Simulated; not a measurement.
# AlLiH2 (singlet): one geometry, many settings

What do other methods and options give for AlLiH2 (singlet) at this geometry, and how long do they take?

Program: an electronic-structure code, Gaussian basis. Level of theory: the settings change from run to run. These are calculated values, not measurements.

17 further runs of the same task are left out: 8 for a known fault of the program, 3 that didn't finish, 6 set aside as unsound or not needed. Runs told in other sessions of the task aren't counted.

## Step 1: The geometry

The geometry is a PBE0/def2-TZVP stationary point (not a proven minimum).

4 atoms, charge 0, spin multiplicity 1.

Atoms are counted from 1 here; the program's logs count them from 0.

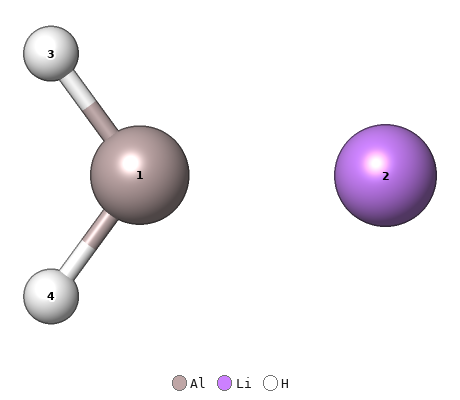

The geometry (aluminium light grey, lithium purple, hydrogen white); atoms are numbered from 1 in the order of the file.

## Step 2: CCSD on UHF/6-31G*

Input file in.yaml:

```yaml
crystal:
  periodic: [false, false, false]
  atoms:
    - {symbol: Al, position_ang: [0.000000, 0.000000, 0.456228]}
    - {symbol: Li, position_ang: [0.000000, 0.000000, -2.182594]}
    - {symbol: H, position_ang: [0.000000, 1.307862, 1.408637]}
    - {symbol: H, position_ang: [0.000000, -1.307862, 1.408637]}
basis:
  gaussian: {orbitals: "6-31G*"}
magnetization: {spin_polarized: true, initial_magnetization: 0}
correlation: {method: ccsd, electrons: valence}
```

Launch:

```bash
$ dft run in.yaml --threads 1 --pin off --events-out ev --progress --plain --max-ram 2393MiB
```

The program printed, shortened:

```text
Functional definition: HF
  name "HF"
  cite "Fock, Z. Phys. 61, 126 (1930) doi:10.1007/BF01340294"
  parent pbe
[...]
370 factors; integrals over basis functions are off by at most 9.4e-4 eV
[...]
mean field -6815.74314498 eV, -250.4739407013 hartree, gradient 5.7e-7 eV, S^2 0.000000; 9 other end points of the search recorded, 0 dependent functions left out
determinant -6815.74314498 eV, -250.4739407013 hartree, with singles and doubles -6818.01386149 eV, -250.5573879938 hartree
determinant -6813.82381139 eV, -250.4034064928 hartree, with singles and doubles -6816.11707379 eV, -250.4876823317 hartree
determinant -6813.59714292 eV, -250.3950765804 hartree, with singles and doubles -6815.75532175 eV, -250.4743881893 hartree
determinant -6812.88377161 eV, -250.3688606681 hartree, with singles and doubles -6814.81965230 eV, -250.4400029713 hartree
determinant -6815.74314498 eV, -250.4739407013 hartree, with singles and doubles -6818.00925557 eV, -250.5572187297 hartree
determinant -6813.82381139 eV, -250.4034064928 hartree, with singles and doubles -6816.11559574 eV, -250.4876280143 hartree
determinant -6813.59714292 eV, -250.3950765804 hartree, with singles and doubles -6815.78904967 eV, -250.4756276675 hartree
5 core orbitals not correlated: weight in the atoms' cores, before any rotation towards them, 1.000 or more for the frozen orbitals, at most 0.000 for the correlated occupied ones
reference -6815.74314498 eV, -250.4739407013 hartree; 4, 4 occupied and 29, 29 virtual orbitals, 370 factors
second order -1.65850402 eV of doubles, -0.00000000 eV of singles
cycle   1  -2.26593497 eV  change    1.8e-4 eV  update   4.6e-4
[...]
cycle   7  -2.26583129 eV  change   -1.6e-6 eV  update   2.2e-6
Total energy: -6818.00897627 eV, -250.5572084653 hartree
```

Run time: 1.5 s. Hardware: 1 thread of Intel Xeon at 2.60GHz, shared host.

From the report: ⟨S²⟩ of the determinant 0.000 (pure singlet: 0.00); correlation -2.2658 eV; T1 0.013; largest double amplitude 0.08.

## Step 3: CCSD on UHF/cc-pVDZ

Edit in.yaml of step 2 so:

```diff
@@ -8,4 +8,5 @@
 basis:
-  gaussian: {orbitals: "6-31G*"}
+  gaussian: {orbitals: cc-pVDZ}
 magnetization: {spin_polarized: true, initial_magnetization: 0}
-correlation: {method: ccsd, electrons: valence}
+correlation: {method: ccsd, electrons: outside_noble_gas}
+output: {forces: true}
```

Same command.

The program printed, shortened:

```text
Functional definition: HF
  name "HF"
  cite "Fock, Z. Phys. 61, 126 (1930) doi:10.1007/BF01340294"
  parent pbe
[...]
396 factors; integrals over basis functions are off by at most 1.1e-3 eV
[...]
mean field -6816.20931568 eV, -250.4910721586 hartree, gradient 3.2e-6 eV, S^2 0.100974; 10 other end points of the search recorded, 0 dependent functions left out
determinant -6816.20931568 eV, -250.4910721586 hartree, with singles and doubles -6819.04750108 eV, -250.5953735482 hartree
determinant -6814.32542964 eV, -250.4218406235 hartree, with singles and doubles -6817.16762553 eV, -250.5262893960 hartree
determinant -6814.11002059 eV, -250.4139244871 hartree, with singles and doubles -6816.83733950 eV, -250.5141516081 hartree
determinant -6813.41125198 eV, -250.3882452143 hartree, with singles and doubles -6815.83364306 eV, -250.4772664445 hartree
[...]
6 core orbitals not correlated: weight in the atoms' cores, before any rotation towards them, 1.000 or more for the frozen orbitals, at most 0.000 for the correlated occupied ones
reference -6816.20511794 eV, -250.4909178945 hartree; 3, 3 occupied and 33, 33 virtual orbitals, 396 factors
second order -2.11738913 eV of doubles, -0.00000000 eV of singles
cycle   1  -2.83344335 eV  change   -1.1e-7 eV  update   2.0e-6
[...]
cycle   4  -2.83344301 eV  change   -1.1e-7 eV  update   1.7e-7
[...]
Total energy: -6819.03856095 eV, -250.5950450044 hartree
Atom 0 at     0.000000     0.000000     0.456228 Å, force    -0.000000    -0.000000     0.064131 eV/Å
Atom 1 at     0.000000     0.000000    -2.182594 Å, force     0.000000     0.000000    -0.057734 eV/Å
Atom 2 at     0.000000     1.307862     1.408637 Å, force     0.000000     0.025377    -0.003198 eV/Å
Atom 3 at     0.000000    -1.307862     1.408637 Å, force    -0.000000    -0.025377    -0.003198 eV/Å
Dipole moment:     0.000000     0.000000    -1.399368 e Å
```

Run time: 4.1 s. Hardware: 1 thread of Intel Xeon at 2.60GHz, shared host.

From the report: ⟨S²⟩ of the determinant 0.000 (pure singlet: 0.00); correlation -2.8334 eV; T1 0.012; largest double amplitude 0.06.

## Step 4: CCSD(T) on UHF/cc-pVDZ

Edit in.yaml of step 3 so:

```diff
@@ -10,3 +10,2 @@
 magnetization: {spin_polarized: true, initial_magnetization: 0}
-correlation: {method: ccsd, electrons: outside_noble_gas}
-output: {forces: true}
+correlation: {method: ccsd_t, electrons: valence}
```

The command is unchanged.

The program printed, shortened:

```text
Functional definition: HF
  name "HF"
  cite "Fock, Z. Phys. 61, 126 (1930) doi:10.1007/BF01340294"
  parent pbe
[...]
396 factors; integrals over basis functions are off by at most 1.1e-3 eV
[...]
mean field -6816.20931568 eV, -250.4910721586 hartree, gradient 3.2e-6 eV, S^2 0.100974; 10 other end points of the search recorded, 0 dependent functions left out
determinant -6816.20931568 eV, -250.4910721586 hartree, with singles and doubles -6819.05821824 eV, -250.5957673966 hartree
determinant -6814.32542964 eV, -250.4218406235 hartree, with singles and doubles -6817.17773742 eV, -250.5266610012 hartree
determinant -6814.11002059 eV, -250.4139244871 hartree, with singles and doubles -6816.85527875 eV, -250.5148108637 hartree
determinant -6813.41125198 eV, -250.3882452143 hartree, with singles and doubles -6815.84580318 eV, -250.4777133207 hartree
[...]
determinant -6814.11002059 eV, -250.4139244871 hartree, with singles and doubles -6816.87700242 eV, -250.5156091938 hartree
determinant -6816.20511794 eV, -250.4909178945 hartree, with singles and doubles -6819.04917817 eV, -250.5954351803 hartree
determinant -6816.20931568 eV, -250.4910721586 hartree, with singles and doubles -6819.04773486 eV, -250.5953821395 hartree
determinant -6816.20511794 eV, -250.4909178945 hartree, with singles and doubles -6819.04897055 eV, -250.5954275505 hartree
5 core orbitals not correlated: weight in the atoms' cores, before any rotation towards them, 1.000 or more for the frozen orbitals, at most 0.000 for the correlated occupied ones
reference -6816.20511794 eV, -250.4909178945 hartree; 4, 4 occupied and 33, 33 virtual orbitals, 396 factors
second order -2.12862079 eV of doubles, -0.00000000 eV of singles
cycle   1  -2.84385273 eV  change   -1.1e-7 eV  update   2.0e-6
perturbative correction -0.05150677 eV, -0.0018928389 hartree
Total energy: -6819.10047744 eV, -250.5973203934 hartree
```

Run time: 4.9 s. Hardware: 1 thread of Intel Xeon at 2.60GHz, shared host.

From the report: ⟨S²⟩ of the determinant 0.000 (pure singlet: 0.00); correlation -2.8954 eV; T1 0.010; largest double amplitude 0.06.

## Step 5: BCCD on RHF/aug-cc-pVDZ

Edit in.yaml of step 4 so:

```diff
@@ -8,4 +8,5 @@
 basis:
-  gaussian: {orbitals: cc-pVDZ}
-magnetization: {spin_polarized: true, initial_magnetization: 0}
-correlation: {method: ccsd_t, electrons: valence}
+  gaussian: {orbitals: aug-cc-pVDZ, point_charges: [{charge: 1.00, position_ang: [2.908, -0.338, -0.433]}]}
+magnetization: {spin_polarized: false}
+correlation: {method: bccd, electrons: valence}
+scf: {lower_state_search: off}
```

Launched as before.

The program printed, shortened:

```text
Functional definition: HF
  name "HF"
  cite "Fock, Z. Phys. 61, 126 (1930) doi:10.1007/BF01340294"
  parent pbe
[...]
637 factors; integrals over basis functions are off by at most 4.8e-4 eV
[...]
mean field -6817.64020649 eV, -250.5436564261 hartree, gradient 1.7e-6 eV, S^2 0.000000; 0 other end points of the search recorded, 0 dependent functions left out
5 core orbitals not correlated: weight in the atoms' cores, before any rotation towards them, 1.000 or more for the frozen orbitals, at most 0.000 for the correlated occupied ones
reference -6817.64020649 eV, -250.5436564261 hartree; 4, 4 occupied and 59, 59 virtual orbitals, 637 factors
second order -2.26893145 eV of doubles, -0.00000000 eV of singles
cycle   1  -2.79136957 eV  change   -5.2e-1 eV  update   7.7e-2
[...]
cycle  12  -3.05347818 eV  change    7.4e-7 eV  update   7.0e-6
Total energy: -6820.69368467 eV, -250.6558696795 hartree
Checks for a lower state left out: stability, starts, cluster_reference, orbital_swaps, neighbouring_geometries, increment
```

Wall time 1.9 s (1 thread of Intel Xeon at 2.60GHz, shared host).

From the report: correlation -3.0535 eV; largest double amplitude 0.18.

## Step 6: CCSD on RHF/6-31++G**

Input file in.yaml:

```yaml
crystal:
  periodic: [false, false, false]
  atoms:
    - {symbol: Al, position_ang: [0.000000, 0.000000, 0.456228]}
    - {symbol: Li, position_ang: [0.000000, 0.000000, -2.182594]}
    - {symbol: H, position_ang: [0.000000, 1.307862, 1.408637]}
    - {symbol: H, position_ang: [0.000000, -1.307862, 1.408637]}
basis:
  gaussian: {orbitals: "6-31++G**"}
magnetization: {spin_polarized: false}
correlation: {method: ccsd, electrons: outside_noble_gas, diis_vectors: 2}
accuracy: high
output: {forces: true}
```

The command is unchanged.

The program printed, shortened:

```text
Functional definition: HF
  name "HF"
  cite "Fock, Z. Phys. 61, 126 (1930) doi:10.1007/BF01340294"
  parent pbe
[...]
1019 factors; integrals over basis functions are off by at most 3.4e-9 eV
[...]
mean field -6815.83633301 eV, -250.4773652982 hartree, gradient 1.7e-8 eV, S^2 0.000000; 0 other end points of the search recorded, 0 dependent functions left out
6 core orbitals not correlated: weight in the atoms' cores, before any rotation towards them, 1.000 or more for the frozen orbitals, at most 0.000 for the correlated occupied ones
reference -6815.83633301 eV, -250.4773652982 hartree; 3, 3 occupied and 45, 45 virtual orbitals, 1019 factors
second order -1.99585482 eV of doubles, -0.00000000 eV of singles
cycle   1  -2.41607409 eV  change   -4.2e-1 eV  update   6.2e-2
[...]
cycle  29  -2.61758643 eV  change  -5.1e-11 eV  update  4.1e-10
[...]
Total energy: -6818.45391944 eV, -250.5735598252 hartree
Atom 0 at     0.000000     0.000000     0.456228 Å, force    -0.000000     0.000000     0.117478 eV/Å
Atom 1 at     0.000000     0.000000    -2.182594 Å, force    -0.000000    -0.000000     0.018750 eV/Å
Atom 2 at     0.000000     1.307862     1.408637 Å, force     0.000000    -0.057868    -0.068114 eV/Å
Atom 3 at     0.000000    -1.307862     1.408637 Å, force     0.000000     0.057868    -0.068114 eV/Å
Dipole moment:     0.000000    -0.000000    -1.399780 e Å
```

Run time: 3.8 s. Hardware: 1 thread of Intel Xeon at 2.60GHz, shared host.

From the report: correlation -2.6176 eV; T1 0.012; largest double amplitude 0.06.

## Step 7: MP2 on UHF/cc-pVDZ

Edit in.yaml of step 6 so:

```diff
@@ -8,6 +8,4 @@
 basis:
-  gaussian: {orbitals: "6-31++G**"}
-magnetization: {spin_polarized: false}
-correlation: {method: ccsd, electrons: outside_noble_gas, diis_vectors: 2}
-accuracy: high
-output: {forces: true}
+  gaussian: {orbitals: cc-pVDZ}
+magnetization: {spin_polarized: true, initial_magnetization: 0}
+correlation: {method: mp2, electrons: all}
```

Launched as before.

The program printed:

```text
Functional definition: HF
  name "HF"
  cite "Fock, Z. Phys. 61, 126 (1930) doi:10.1007/BF01340294"
  parent pbe
  exchange = exact_x
  correlation = 0
396 factors; integrals over basis functions are off by at most 1.1e-3 eV
mean field evaluation 1: about -6815.7465 eV, gradient 5.4e0 eV
mean field evaluation 2: about -6815.7525 eV, gradient 5.4e0 eV
mean field evaluation 4: about -6816.2037 eV, gradient 2.4e-1 eV
mean field evaluation 8: about -6816.2051 eV, gradient 2.6e-3 eV
mean field evaluation 16: about -6816.2091 eV, gradient 2.1e-2 eV
mean field evaluation 32: about -6815.1290 eV, gradient 4.1e0 eV
mean field -6816.20931568 eV, -250.4910721586 hartree, gradient 3.2e-6 eV, S^2 0.100974; 6 other end points of the search recorded, 0 dependent functions left out
reference -6816.20931568 eV, -250.4910721586 hartree; 9, 9 occupied and 33, 33 virtual orbitals, 396 factors
second order -2.21903375 eV of doubles, -0.00000000 eV of singles
Total energy: -6818.42834943 eV, -250.5726201449 hartree
```

Run time: 0.97 s. Hardware: 1 thread of Intel Xeon at 2.60GHz, shared host.

From the report: ⟨S²⟩ of the determinant 0.101 (pure singlet: 0.00).

## Step 8: NEVPT4(SD)(6,6)/6-31G

Edit in.yaml of step 7 so:

```diff
@@ -8,4 +8,4 @@
 basis:
-  gaussian: {orbitals: cc-pVDZ}
-magnetization: {spin_polarized: true, initial_magnetization: 0}
-correlation: {method: mp2, electrons: all}
+  gaussian: {orbitals: 6-31G}
+hamiltonian: {pseudopotentials: {relativity: scalar}}
+correlation: {method: fic_nevpt4_sd, electrons: valence, active_space: {window: {electrons: 6, orbitals: 6}}}
```

The command is unchanged.

The program printed:

```text
Functional definition: HF
  name "HF"
  cite "Fock, Z. Phys. 61, 126 (1930) doi:10.1007/BF01340294"
  parent pbe
  exchange = exact_x
  correlation = 0
328 factors; integrals over basis functions are off by at most 1.5e-4 eV
mean field evaluation 1: about -6825.6519 eV, gradient 6.6e0 eV
mean field evaluation 2: about -6825.6598 eV, gradient 6.6e0 eV
mean field evaluation 4: about -6826.0303 eV, gradient 3.2e-1 eV
mean field evaluation 8: about -6826.0317 eV, gradient 4.5e-4 eV
mean field -6826.03174699 eV, -250.8520398512 hartree, gradient 2.8e-6 eV, S^2 0.000000; 0 other end points of the search recorded, 0 dependent functions left out
reference -6826.03174699 eV, -250.8520398512 hartree; 9, 9 occupied and 17, 17 virtual orbitals, 328 factors
state -6827.09441878 eV, -250.8910923194 hartree
state -6827.09441878 eV, -250.8910923194 hartree; corrected -6827.65053559 eV, -250.9115292353 hartree
Total energy: -6827.65053559 eV, -250.9115292353 hartree
Relativity: scalar
```

Wall time 2 s (1 thread of Intel Xeon at 2.60GHz, shared host).

From the report: 208 determinants; active occupations 1.98, 1.97, 1.96, 0.04, 0.02, 0.02.

## Step 9: CASSCF(2,10)/cc-pVDZ

Input file in.yaml:

```yaml
crystal:
  periodic: [false, false, false]
  atoms:
    - {symbol: Al, position_ang: [0.000000, 0.000000, 0.456228]}
    - {symbol: Li, position_ang: [0.000000, 0.000000, -2.182594]}
    - {symbol: H, position_ang: [0.000000, 1.307862, 1.408637]}
    - {symbol: H, position_ang: [0.000000, -1.307862, 1.408637]}
basis:
  gaussian: {orbitals: cc-pVDZ}
correlation: {active_space: {window: {electrons: 2, orbitals: 10}, states: [{multiplicity: 1, weights: [0.5, 0.5]}], root: 0}}
output: {forces: true}
```

Launched as before.

The program printed, shortened:

```text
Functional definition: HF
  name "HF"
  cite "Fock, Z. Phys. 61, 126 (1930) doi:10.1007/BF01340294"
  parent pbe
[...]
774 factors; integrals over basis functions are off by at most 2.5e-7 eV
[...]
mean field -6816.20514159 eV, -250.4909187638 hartree, gradient 4.2e-6 eV, S^2 0.000000; 0 other end points of the search recorded, 0 dependent functions left out
reference -6816.20514159 eV, -250.4909187638 hartree; 9, 9 occupied and 33, 33 virtual orbitals, 774 factors
state -6816.93777707 eV, -250.5178426209 hartree
state -6814.07785470 eV, -250.4127424124 hartree
[...]
Total energy: -6816.93777707 eV, -250.5178426209 hartree
Atom 0 at     0.000000     0.000000     0.456228 Å, force    -0.000000     0.000000     0.222266 eV/Å
Atom 1 at     0.000000     0.000000    -2.182594 Å, force     0.000000    -0.000000    -0.112654 eV/Å
Atom 2 at     0.000000     1.307862     1.408637 Å, force     0.000000    -0.009111    -0.054806 eV/Å
Atom 3 at     0.000000    -1.307862     1.408637 Å, force     0.000000     0.009111    -0.054806 eV/Å
Dipole moment:    -0.000000     0.000000    -1.410167 e Å
```

It took 9 s on 1 thread of Intel Xeon at 2.60GHz, shared host.

From the report: 100 determinants; active occupations (of the averaged states) 1.43, 0.50, 0.03, 0.02, 0.01, 0.00, 0.00, 0.00, 0.00, 0.00.

## Step 10: CASSCF(2,8)/6-31G

Edit in.yaml of step 9 so:

```diff
@@ -8,4 +8,3 @@
 basis:
-  gaussian: {orbitals: cc-pVDZ}
-correlation: {active_space: {window: {electrons: 2, orbitals: 10}, states: [{multiplicity: 1, weights: [0.5, 0.5]}], root: 0}}
-output: {forces: true}
+  gaussian: {orbitals: 6-31G}
+correlation: {active_space: {window: {electrons: 2, orbitals: 8}, states: [{multiplicity: 1, weights: [1, 1, 1]}]}}
```

Launched as before.

The program printed:

```text
Functional definition: HF
  name "HF"
  cite "Fock, Z. Phys. 61, 126 (1930) doi:10.1007/BF01340294"
  parent pbe
  exchange = exact_x
  correlation = 0
540 factors; integrals over basis functions are off by at most 2.5e-7 eV
mean field evaluation 1: about -6814.8498 eV, gradient 6.6e0 eV
mean field evaluation 2: about -6814.8578 eV, gradient 6.6e0 eV
mean field evaluation 4: about -6815.2286 eV, gradient 3.2e-1 eV
mean field evaluation 8: about -6815.2298 eV, gradient 4.6e-4 eV
mean field -6815.22984670 eV, -250.4550773376 hartree, gradient 2.8e-6 eV, S^2 0.000000; 0 other end points of the search recorded, 0 dependent functions left out
reference -6815.22984670 eV, -250.4550773376 hartree; 9, 9 occupied and 17, 17 virtual orbitals, 540 factors
state -6815.63065196 eV, -250.4698066593 hartree
state -6812.81935530 eV, -250.3664934124 hartree
state -6812.69644120 eV, -250.3619764025 hartree
Total energy: -6813.71548282 eV, -250.3994254914 hartree
```

Wall time 1.8 s (1 thread of Intel Xeon at 2.60GHz, shared host).

From the report: 64 determinants; active occupations (of the averaged states) 1.29, 0.34, 0.34, 0.01, 0.01, 0.01, 0.00, 0.00.

## Step 11: All runs side by side

Where basis and cores are those of an earlier FCI/cc-pVDZ run (-6819.1078 eV), and the records show the same count of frozen orbitals and kind of state, the miss against it is given; a blank cell means that this couldn't be shown.

```csv
level,correlated,functions,energy (eV),from FCI (meV),time
CCSD on UHF/6-31G*,valence,38,-6818.0090,,1.5 s
CCSD on UHF/cc-pVDZ,outside noble gas,42,-6819.0386,69.2,4.1 s
CCSD(T) on UHF/cc-pVDZ,valence,42,-6819.1005,,4.9 s
BCCD on RHF/aug-cc-pVDZ (beside a point charge),valence,68,-6820.6937,,1.9 s
CCSD on RHF/6-31++G**,outside noble gas,54,-6818.4539,,3.8 s
MP2 on UHF/cc-pVDZ,all,42,-6818.4283,,0.97 s
"NEVPT4(SD)(6,6)/6-31G (relativity set)",valence,26,-6827.6505,,2 s
"CASSCF(2,10)/cc-pVDZ (lowest root of an average)",,42,-6816.9378,,9 s
"CASSCF(2,8)/6-31G (mean of several states)",,26,-6813.7155,,1.8 s
```

## Step 12: Summary of results

| quantity | value |
| --- | --- |
| runs | 9 |
| quickest | MP2 on UHF/cc-pVDZ, 0.97 s |
| slowest | CASSCF(2,10)/cc-pVDZ (lowest root of an average), 9 s |

In words: Total energies in different bases, with other cores or another treatment of relativity can't be set against each other. CASSCF(2,10)/cc-pVDZ (lowest root of an average) took 9 times as long as MP2 on UHF/cc-pVDZ; the jobs differ in more than the method.
